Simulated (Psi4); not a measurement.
# S2O (Disulfur monoxide), step by step

We compute a structure relaxation (BLYP-D3(BJ)/aug-cc-pVDZ), then the harmonic vibrations, then the energy (CCSD(T)/def2-TZVP), then the excited states (TDA-BLYP/aug-cc-pVDZ) of S2O (Disulfur monoxide). 

Program for the calculation: Psi4 1.11.

**Experimental background.**

NIST CCCBDB quotes, for the gas: dipole moment 1.47 D.

The results are compared with them further down.

## (1) The structure to begin with

S2O has 3 atoms, charge 0, and is taken as a singlet. As SMILES, `O=S=S`. All atoms were displaced at random from a relaxed shape. The run starts from this shape.

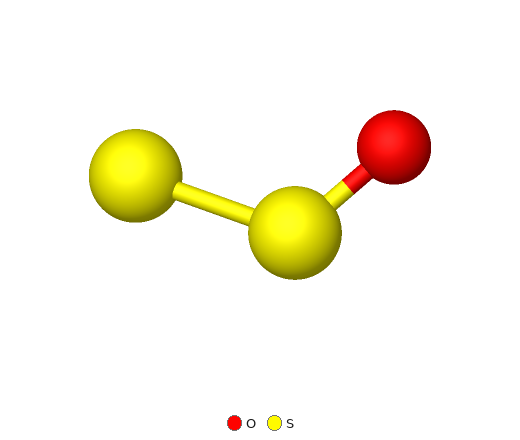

The structure, seen from a chosen angle (oxygen red, sulfur yellow).

## (2) A geometry optimisation at BLYP-D3(BJ)/aug-cc-pVDZ (density fitting) (run 1)

Contents of calc.in:

```
memory 1600 mb

molecule molecule1 {
  O
  S 1 1.377622
  S 2 1.879983 1 118.12263
  units angstrom
  symmetry c1
}

set geom_maxiter 60

opt("blyp-d3bj2b/aug-cc-pVDZ")
print_variables()
```

Command:

```sh
$ psi4 -n 1 calc.in calc.out
```

calc.out:

```text
[...]
  Running in c1 symmetry.
[...]
  Nuclear repulsion =  145.365732118772996
[...]
  Multiplicity = 1
[...]
  Nalpha       = 20
  Nbeta        = 20
[...]
    Number of basis functions: 77
[...]
   @DF-RKS iter   1:  -871.32901416832112    4.67755e-01   1.01095e-02 ADIIS/DIIS
[...]
   @DF-RKS iter   7:  -871.60383533951824   -5.43423e-11   8.74858e-09 DIIS
[...]
    Orbital Energies [Eh]
    ---------------------
    Doubly Occupied:
       1A    -88.300019     2A    -88.175498     3A    -18.854076
       4A     -7.828804     5A     -7.718656     6A     -5.859184
       7A     -5.857422     8A     -5.853398     9A     -5.749554
      10A     -5.747615    11A     -5.739145    12A     -0.974887
      13A     -0.741711    14A     -0.565476    15A     -0.416427
      16A     -0.397500    17A     -0.396150    18A     -0.281410
      19A     -0.269434    20A     -0.249001
[...]
  @DF-RKS Final Energy:  -871.60383533951824
   => Energetics <=
    Nuclear Repulsion Energy =            135.6031669233254320
    One-Electron Energy =               -1471.7793109133485814
    Two-Electron Energy =                 524.4286634083576928
    DFT Exchange-Correlation Energy =     -59.8509374324840735
    Empirical Dispersion Energy =          -0.0054173253686956
    VV10 Nonlocal Energy =                  0.0000000000000000
    Total Energy =                       -871.6038353395182412
[...]
 Multipole Moments:
 ------------------------------------------------------------------------------------
     Multipole            Electronic (a.u.)      Nuclear  (a.u.)        Total (a.u.)
 ------------------------------------------------------------------------------------
 L = 1.  Multiply by 2.5417464519 to convert [e a0] to [Debye]
 Dipole X            :         -0.1729522            0.0058910           -0.1670612
 Dipole Y            :         -0.5699441           -0.0133008           -0.5832449
 Dipole Z            :          0.0000000            0.0000000            0.0000000
 Magnitude           :                                                    0.6066993
[...]
  -Total Gradient:
     Atom            X                  Y                   Z
    ------   -----------------  -----------------  -----------------
       1       -0.000000574667    -0.000183017185     0.000000000000
       2       -0.000113995242     0.000077722862    -0.000000000000
       3        0.000178556939    -0.000120509989    -0.000000000000
[...]
    Final optimized geometry and variables:
    Molecular point group: c1
    Full point group: Cs
    Geometry (in Angstrom), charge = 0, multiplicity = 1:
    O
    S             1    1.533348
    S             2    1.968732      1  117.000903
  Variable Map:
  ----------------------------------------------------------------------------
  "BLYP-D3(BJ) DISPERSION CORRECTION ENERGY" =>      -0.005417325369
  "CURRENT ENERGY"                           =>    -871.603835339518
  "CURRENT REFERENCE ENERGY"                 =>    -871.603835339518
  "DD SOLVATION ENERGY"                      =>       0.000000000000
  "DFT FUNCTIONAL TOTAL ENERGY"              =>    -871.598418014150
[...]
```

The script printed:

```text
Optimizer: Optimization complete!
```

It took 58 s on 1 thread of AMD EPYC, shared host; peak memory 0.44 GiB.

Steps, from the record of the run:

```
step  energy from the first frame kept (eV)  largest force (eV/Å)
   0                                 0.0000               10.8901
   1                                -0.6645                4.0692
   2                                -0.8101                1.3087
   3                                -0.8261                0.4991
   4                                -0.8283                0.2239
   5                                -0.8287                0.1114
   6                                -0.8288                0.0405
   7                                -0.8289                0.0111
```

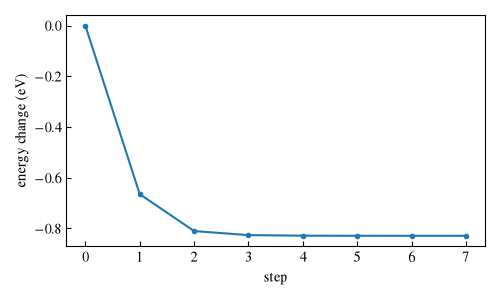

Energy along the run.

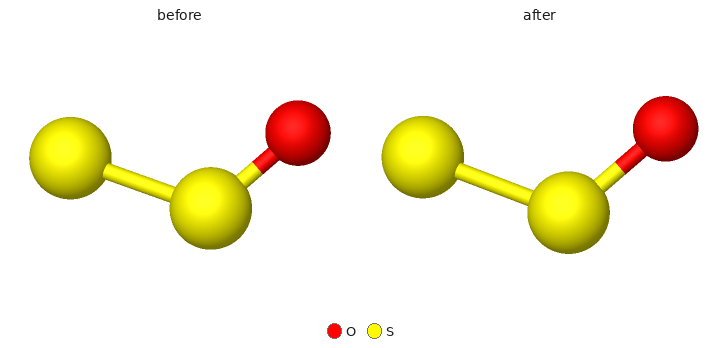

Before and after, at one scale.

After the run. Bond lengths: O1–S2 1.533 Å, S2–S3 1.969 Å. Angles: O1–S2–S3 117.0°.

## (3) Vibrational wavenumbers at BLYP-D3(BJ)/aug-cc-pVDZ (density fitting) (run 2)

Contents of calc.dat:

```
memory 1600 mb

molecule geom {
  0 1
  O      0.425572     1.296390     0.498056
  S      0.530794    -0.206014     0.210187
  S     -1.037438    -1.071535    -0.606774
}

set {
  basis                      aug-cc-pVDZ
  t                          298.15
  rotational_symmetry_number 1
}

E, wfn = freq('blyp-d3bj', return_wfn=True)
print_variables()
```

Command:

```sh
$ psi4 calc.dat calc.out -n 1
```

calc.out (excerpt; [...] marks lines left out):

```text
[...]
  Running in cs symmetry.
[...]
  Nuclear repulsion =  135.603165322841562
[...]
  Multiplicity = 1
[...]
  Nalpha       = 20
  Nbeta        = 20
[...]
    Number of basis functions: 77
[...]
   @DF-RKS iter   1:  -871.34092438999971    1.19041e-01   1.34210e-02 ADIIS/DIIS
[...]
  Running in c1 symmetry.
[...]
   @DF-RKS iter  14:  -871.60383533949789   -2.13845e-10   3.18525e-09 DIIS
[...]
  @DF-RKS Final Energy:  -871.60383533949789
   => Energetics <=
    Nuclear Repulsion Energy =            135.6031602689456577
    One-Electron Energy =               -1471.7793050062209659
    Two-Electron Energy =                 524.4286643792443101
    DFT Exchange-Correlation Energy =     -59.8509376562096094
    Empirical Dispersion Energy =          -0.0054173252572769
    VV10 Nonlocal Energy =                  0.0000000000000000
    Total Energy =                       -871.6038353394978913
[...]
 Multipole Moments:
 ------------------------------------------------------------------------------------
     Multipole            Electronic (a.u.)      Nuclear  (a.u.)        Total (a.u.)
 ------------------------------------------------------------------------------------
[...]
  -Total Gradient:
     Atom            X                  Y                   Z
    ------   -----------------  -----------------  -----------------
       1       -0.000000509093    -0.000182680041    -0.000000039703
       2        0.000114388498     0.000076681113    -0.000000038813
       3       -0.000179212967    -0.000119419469     0.000000060966
[...]
  ==> Harmonic Vibrational Analysis <==
[...]
  Freq [cm^-1]                 332.6852            603.3868           1023.1654
[...]
  IR activ [km/mol]             5.3049             38.5600             131.3604
[...]
  Total E_0, Enthalpy at 0 [K]                                                         -871.59937187 [Eh]
[...]
  Total H, Enthalpy at  298.15 [K]                                                     -871.59502249 [Eh]
[...]
  Total G, Gibbs energy at  298.15 [K]                                                 -871.62564460 [Eh]
[...]
```

The script printed:

```text
Warning: used thermodynamics relations inappropriate for low-frequency modes: ['332.6852' '603.3868']
```

Wall time 92 s (1 thread of AMD EPYC, shared host); peak memory 0.43 GiB.

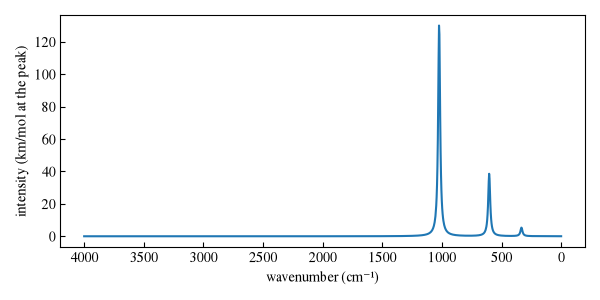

Harmonic infrared spectrum, unscaled, lines broadened by 10 cm⁻¹.

## (4) The energy at CCSD(T)/def2-TZVP (run 3)

Contents of input.in:

```
memory 1.6 GB

molecule m {
  0 1
  O      0.425572     1.296390     0.498056
  S      0.530794    -0.206014     0.210187
  S     -1.037438    -1.071535    -0.606774
  units angstrom
}

set globals {
  basis           def2-TZVP
  scf_type        pk
  num_frozen_docc 11
}

result = energy('ccsd(t)')
```

Command:

```sh
$ psi4 -i input.in -o input.out -n 1
```

input.out:

```text
[...]
  Running in cs symmetry.
[...]
  Nuclear repulsion =  135.603165322841562
[...]
  Multiplicity = 1
[...]
  Nalpha       = 20
  Nbeta        = 20
[...]
    Number of basis functions: 105
[...]
   @RHF iter   1:  -869.78967648459980   -4.57461e-01   6.75670e-03 DIIS/ADIIS
[...]
   @RHF iter  15:  -869.91017771350414   -1.17097e-11   4.57424e-09 DIIS
[...]
    Orbital Energies [Eh]
    ---------------------
    Doubly Occupied:
       1Ap   -92.156443     2Ap   -92.006464     3Ap   -20.614516
       4Ap    -9.140855     5Ap    -9.008389     1App   -6.821806
       6Ap    -6.820869     7Ap    -6.819910     8Ap    -6.688523
       2App   -6.687857     9Ap    -6.686804    10Ap    -1.388956
      11Ap    -1.063317    12Ap    -0.827232    13Ap    -0.622828
      14Ap    -0.616461     3App   -0.583721    15Ap    -0.459376
       4App   -0.409073    16Ap    -0.406850
[...]
  @RHF Final Energy:  -869.91017771350414
   => Energetics <=
    Nuclear Repulsion Energy =            135.6031653228415621
    One-Electron Energy =               -1471.3661837046261098
    Two-Electron Energy =                 465.8528406682804643
    Total Energy =                       -869.9101777135041402
[...]
 Multipole Moments:
 ------------------------------------------------------------------------------------
     Multipole            Electronic (a.u.)      Nuclear  (a.u.)        Total (a.u.)
 ------------------------------------------------------------------------------------
 L = 1.  Multiply by 2.5417464519 to convert [e a0] to [Debye]
 Dipole X            :          0.2233120           -0.0059703            0.2173417
 Dipole Y            :         -0.8144057           -0.0132654           -0.8276711
 Dipole Z            :          0.0000000            0.0000000            0.0000000
 Magnitude           :                                                    0.8557318
[...]
      * MP2 total energy                      = -870.516704114639879
[...]
      * CCSD total energy                     = -870.520888816065508
[...]
      * CCSD(T) total energy                  = -870.561497299084749
[...]
```

Run time: 51 s. Hardware: 1 thread of AMD EPYC, shared host; peak memory 0.61 GiB.

## (5) The vertical excitations at TDA-BLYP/aug-cc-pVDZ (density fitting, save jk yes) (run 4)

Contents of calc.dat:

```
memory 1600 mb

molecule system {
  0 1
  O      0.425572     1.296390     0.498056
  S      0.530794    -0.206014     0.210187
  S     -1.037438    -1.071535    -0.606774
}

set {
  basis   aug-cc-pVDZ
  save_jk true
}

from psi4.driver.procrouting.response.scf_response import tdscf_excitations
e_tot, wfn = energy('blyp', return_wfn=True)
states = tdscf_excitations(wfn, states=4, tda=True)
```

Command:

```sh
$ psi4 -n 1 calc.dat calc.out
```

calc.out (excerpt; [...] marks lines left out):

```text
[...]
  Running in cs symmetry.
[...]
  Nuclear repulsion =  135.603165322841562
[...]
  Multiplicity = 1
[...]
  Nalpha       = 20
  Nbeta        = 20
[...]
    Number of basis functions: 77
[...]
   @DF-RKS iter   1:  -871.33550706477592    1.19041e-01   1.34210e-02 ADIIS/DIIS
[...]
   @DF-RKS iter  12:  -871.59841801406424   -5.28794e-08   2.71299e-07 DIIS
[...]
  @DF-RKS Final Energy:  -871.59841801406424
   => Energetics <=
    Nuclear Repulsion Energy =            135.6031653228415621
    One-Electron Energy =               -1471.7793241069866781
    Two-Electron Energy =                 524.4286807582881238
    DFT Exchange-Correlation Energy =     -59.8509399882071378
    Empirical Dispersion Energy =           0.0000000000000000
    VV10 Nonlocal Energy =                  0.0000000000000000
    Total Energy =                       -871.5984180140642366
[...]
 Multipole Moments:
 ------------------------------------------------------------------------------------
     Multipole            Electronic (a.u.)      Nuclear  (a.u.)        Total (a.u.)
 ------------------------------------------------------------------------------------
 L = 1.  Multiply by 2.5417464519 to convert [e a0] to [Debye]
 Dipole X            :          0.1696209           -0.0059703            0.1636507
 Dipole Y            :         -0.5708930           -0.0132654           -0.5841584
 Dipole Z            :          0.0000000            0.0000000            0.0000000
 Magnitude           :                                                    0.6066486
[...]
**********                               WARNING                                **********
**********       The names of excited state variables changed between 1.5       **********
[...]
**********                               WARNING                                **********
**********  Length-gauge rotatory strengths are **NOT** gauge-origin invariant  **********
[...]
                                    Excitation Energy         Total Energy        Oscillator Strength             Rotatory Strength
[...]
Excited State    1 (1 App):   0.07127 au   639.34 nm f = 0.0000
[...]
Excited State    2 (1 App):   0.09345 au   487.56 nm f = 0.0001
[...]
Excited State    3 (1 Ap):   0.15792 au   288.52 nm f = 0.0511
[...]
Excited State    4 (1 Ap):   0.20231 au   225.22 nm f = 0.0044
[...]
```

Run time: 21 s. Hardware: 1 thread of AMD EPYC, shared host; peak memory 0.38 GiB.

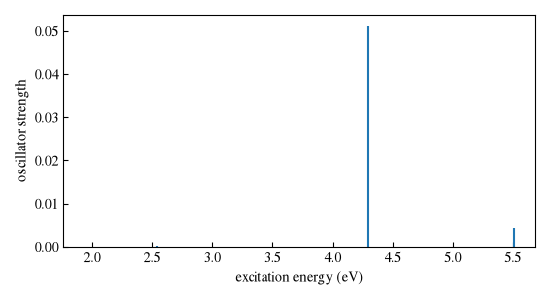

Vertical excitations as sticks.

The roots found:

```
excited state  energy (eV)  strength  label
            1        1.939    0.0000  App 1
            2        2.543    0.0001  App 1
            3        4.297    0.0511   Ap 1
            4        5.505    0.0044   Ap 1
```

## (6) Outcome

```
                                                                                 quantity             value
                                  run 1, BLYP-D3(BJ)/aug-cc-pVDZ: total energy at the end     -871.60384 Eh
                                            run 1, BLYP-D3(BJ)/aug-cc-pVDZ: dipole moment            1.54 D
                                              run 1, BLYP-D3(BJ)/aug-cc-pVDZ: HOMO energy          -6.78 eV
                                              run 1, BLYP-D3(BJ)/aug-cc-pVDZ: LUMO energy          -5.09 eV
                                            run 1, BLYP-D3(BJ)/aug-cc-pVDZ: HOMO–LUMO gap           1.69 eV
                                        run 1, BLYP-D3(BJ)/aug-cc-pVDZ: dispersion energy     -14.22 kJ/mol
                               run 2, BLYP-D3(BJ)/aug-cc-pVDZ: lowest harmonic wavenumber          333 cm⁻¹
                              run 2, BLYP-D3(BJ)/aug-cc-pVDZ: highest harmonic wavenumber         1023 cm⁻¹
                                        run 2, BLYP-D3(BJ)/aug-cc-pVDZ: zero-point energy       11.7 kJ/mol
run 2, BLYP-D3(BJ)/aug-cc-pVDZ: ideal-gas entropy at 298.15 K (symmetry number 1 as used)  64.5 cal/(mol K)
                                                   run 3, CCSD(T)/def2-TZVP: total energy     -870.56150 Eh
                            run 3, CCSD(T)/def2-TZVP: HOMO energy (Hartree–Fock orbitals)         -11.07 eV
                            run 3, CCSD(T)/def2-TZVP: LUMO energy (Hartree–Fock orbitals)          -1.27 eV
                          run 3, CCSD(T)/def2-TZVP: HOMO–LUMO gap (Hartree–Fock orbitals)           9.81 eV
                   run 3, CCSD(T)/def2-TZVP: correlation energy (11 core orbitals frozen)        -651.3 mEh
                                                 run 3, CCSD(T)/def2-TZVP: (T) correction        -40.61 mEh
                                                  run 3, CCSD(T)/def2-TZVP: T1 diagnostic             0.026
                           run 4, TDA-BLYP/aug-cc-pVDZ: ground-state or mean-field energy     -871.59842 Eh
                      run 4, TDA-BLYP/aug-cc-pVDZ: dipole moment (BLYP Kohn–Sham density)            1.54 D
                       run 4, TDA-BLYP/aug-cc-pVDZ: HOMO energy (BLYP Kohn–Sham orbitals)          -6.78 eV
                       run 4, TDA-BLYP/aug-cc-pVDZ: LUMO energy (BLYP Kohn–Sham orbitals)          -5.09 eV
                     run 4, TDA-BLYP/aug-cc-pVDZ: HOMO–LUMO gap (BLYP Kohn–Sham orbitals)           1.69 eV
                                    run 4, TDA-BLYP/aug-cc-pVDZ: lowest excitation energy           1.94 eV
```

**Reading.** The optimisation (run 1, BLYP-D3(BJ)/aug-cc-pVDZ) took 8 steps and changed the energy by -0.829 eV. All 3 modes (run 2, BLYP-D3(BJ)/aug-cc-pVDZ) are real, so the shape is a minimum at this level. At BLYP-D3(BJ)/aug-cc-pVDZ: Experiment gives 1.47 D for the dipole moment (NIST CCCBDB), so the computed value is 0.07 D (5 %) too high. The T1 diagnostic (run 3, CCSD(T)/def2-TZVP) of 0.026 is above the customary mark for such species, so a single reference may not serve. The triples (run 3, CCSD(T)/def2-TZVP) make up 6.2 % of the correlation energy. The brightest of the 4 transitions from the ground state lies at 4.30 eV (289 nm, f = 0.051); the lowest, at 1.94 eV, has f = 0.000.
